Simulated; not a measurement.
# SiH4 (singlet): inputs that go wrong at a displaced geometry (v2)

2 inputs are run for SiH4 (singlet) as typed; the log has to tell whether the result can be used and what must change.

Method: the settings change from run to run; program: unnamed code, Gaussian basis.

## 1. What is computed

The geometry is a PBE0/def2-TZVP stationary point (not a proven minimum) with its atoms shifted at random (size 0.100 Å).

5 atoms, charge 0, spin multiplicity 1.

Atoms are counted from 1 here; the program's logs count them from 0.

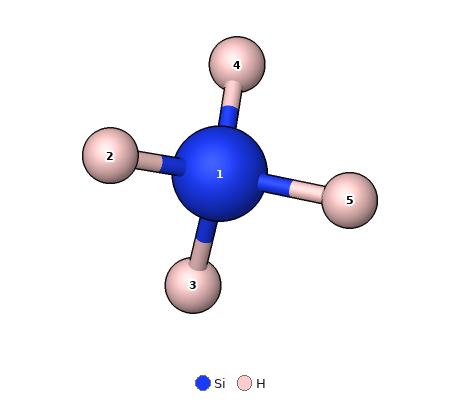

The structure; silicon blue, hydrogen pink; atoms are numbered from 1 in the order of the file.

## 2. Try 1

Contents of in.yaml:

```yaml
crystal:
  periodic: [false, false, false]
  atoms:
    - {symbol: Si, position_ang: [0.011501, 0.006071, 0.001400]}
    - {symbol: H, position_ang: [0.702477, 0.873190, 0.869825]}
    - {symbol: H, position_ang: [-0.936304, -0.872403, 0.862259]}
    - {symbol: H, position_ang: [-0.848374, 0.782286, -0.838121]}
    - {symbol: H, position_ang: [0.761728, -0.952238, -0.932982]}
basis:
  gaussian: {orbitals: 6-31G}
correlation: {active_space: {window: {electrons: 2, orbitals: 2}, states: [{multiplicity: 2, weights: []}]}}
```

Launch:

```bash
$ dft run in.yaml --threads 1 --pin off --events-out ev --progress --plain --max-ram 2393MiB
```

Log:

```text
Error: set 0 has no weights, but each of its states needs one positive weight
```

It took 0.03 s on 1 thread of AMD EPYC 7B13, shared host.

Diagnosis: The run was refused. The states' weights or spin are impossible. Fix: give positive weights and a multiplicity that fits.

## 3. Try 2

Contents of in.yaml:

```yaml
crystal:
  periodic: [false, false, false]
  atoms:
    - {symbol: Si, position_ang: [0.011501, 0.006071, 0.001400]}
    - {symbol: H, position_ang: [0.702477, 0.873190, 0.869825]}
    - {symbol: H, position_ang: [-0.936304, -0.872403, 0.862259]}
    - {symbol: H, position_ang: [-0.848374, 0.782286, -0.838121]}
    - {symbol: H, position_ang: [0.761728, -0.952238, -0.932982]}
basis:
  gaussian: {orbitals: cc-pVDZ}
magnetization: {spin_polarized: false, initial_magnetization: 6}
hamiltonian: {pseudopotentials: {relativity: scalar}}
correlation: {method: ccsd_t, electrons: all, diis_vectors: 1}
scf: {omitted_lower_state_checks: [cluster_reference]}
```

Launched as before.

Log (excerpt; [...] marks lines left out):

```text
Functional definition: HF
  name "HF"
  cite "Fock, Z. Phys. 61, 126 (1930) doi:10.1007/BF01340294"
  parent pbe
[...]
353 factors; integrals over basis functions are off by at most 1.0e-3 eV
[...]
a density is far from that of the atoms, so the factors are made again for it
386 factors; integrals over basis functions are off by at most 9.8e-4 eV
[...]
mean field -7916.78297225 eV, -290.9364080420 hartree, gradient 5.0e-6 eV, S^2 12.000000; 5 other end points of the search recorded, 0 dependent functions left out
reference -7916.78297225 eV, -290.9364080420 hartree; 12, 6 occupied and 26, 32 virtual orbitals, 386 factors
second order -2.28479324 eV of doubles, -0.05967220 eV of singles
cycle   1  -2.74140972 eV  change   -4.0e-1 eV  update   7.0e-2
[...]
cycle  39  -3.06022494 eV  change    6.0e-6 eV  update   1.4e-5
perturbative correction -0.11034539 eV, -0.0040551182 hartree
Total energy: -7919.95354258 eV, -291.0529243525 hartree
Relativity: scalar
Checks for a lower state left out: cluster_reference
```

It took 2.7 s on 1 thread of AMD EPYC 7B13, shared host.

Diagnosis: The run converged, which proves nothing about the input. Far too many unpaired electrons are asked for. Its energy belongs to the state of multiplicity 7, not to the singlet that was meant. To mend it, set initial_magnetization to that of the wanted state.

## 4. How the runs ended

```csv
try,level,ended,cause,time
1,"CASSCF(2,2)/6-31G",refused,the states' weights or spin are impossible,0.03 s
2,CCSD(T) on ROHF/cc-pVDZ,converged,far too many unpaired electrons are asked for,2.7 s
```

1 refused, 1 converged. The input that converges on a wrong geometry or spin is the dangerous one: no error points at it, so geometry and ⟨S²⟩ have to be checked.
